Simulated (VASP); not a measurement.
# The band structure of TiC, by element

Khamrabaevite (TiC) in the cubic space group Fm3̄m, a = 4.270 Å. Calculated in VASP with the PBE functional (15 × 15 × 15 k-points). The size of the dots shows how much of each state lies on each element, as shares of the weight projected on atoms.

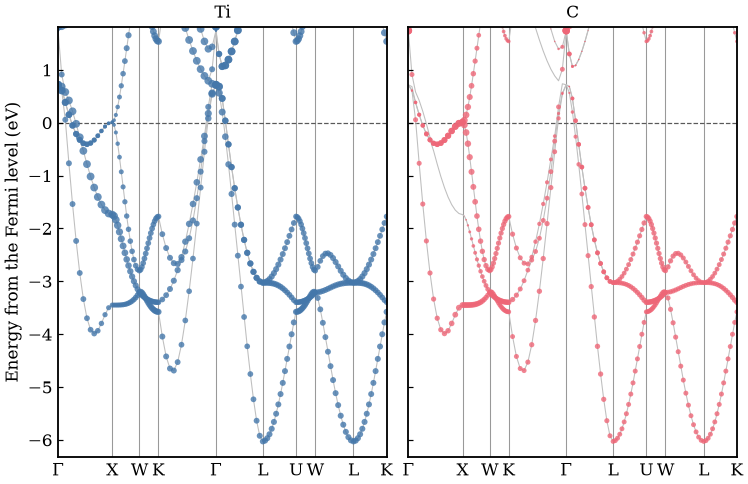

Within 0.3 eV of the Fermi level the states on these lines have 53 % of their weight on Ti and 47 % on C.

Measured cost: 30 s on 2 MPI ranks of Intel Xeon Platinum 8259CL at 2.50GHz (Skylake/Cascade Lake), shared host (VASP, SCF and bands, PBE, TiC, 2 atoms, k-mesh 15×15×15, cutoff 520 eV).
